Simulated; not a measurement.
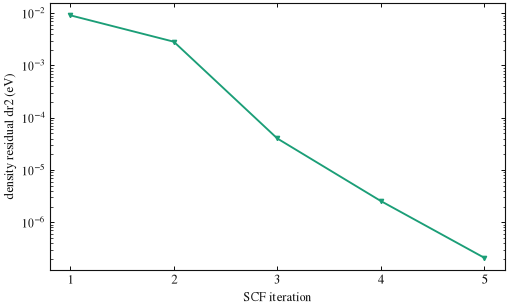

The plot shows the SCF iterations of a calculation: density residual dr2. The starting density is a sum of atomic densities corrected by a trained network.

Program: an electronic-structure code.

```
crystal:
  lattice:
    - [-2.7200250909, 0.0, 0.0]
    - [0.0, 4.7112216553, 0.0]
    - [1.3600125454, -2.3556108276, -4.2967694966]
  atoms:
    - { symbol: Ru, position: [0.9297631968, 0.2330435785, 0.7493643156] }
    - { symbol: Ru, position: [0.3187880184, 0.6913917874, 0.7373928957] }
    - { symbol: Ru, position: [0.1297210948, 0.7939907, 0.2588752899] }
    - { symbol: Ru, position: [0.62172769, 0.2815739341, 0.2543674988] }
basis:
  ecutwfc: 420
kpoints:
  mp_grid: { grid: [14, 14, 14] }
hamiltonian:
  xc: pbe
scf:
  occupations: { method: gaussian, width: 0.15 }
output:
  forces: true
  stress: true
  eigenvalues: true
```

Launched with:
```bash
dft run input.yaml --threads 1 --pin off --max-ram 2560MiB --backend cpu --events-out ev --progress --plain --runs-dir out
```

### Was self-consistency reached?

It did not finish: the time limit cut it off after 5 iterations. The residual is still falling at the last step (down to 2.1 × 10⁻⁷).

Run time: a run of the PBE single point behind this (4 atoms in its input) was stopped at its time limit after 2.9 min of wall time on one thread of Arm Neoverse V1, with a peak memory of 2 GiB. The host was shared with other jobs. The program was a development build.
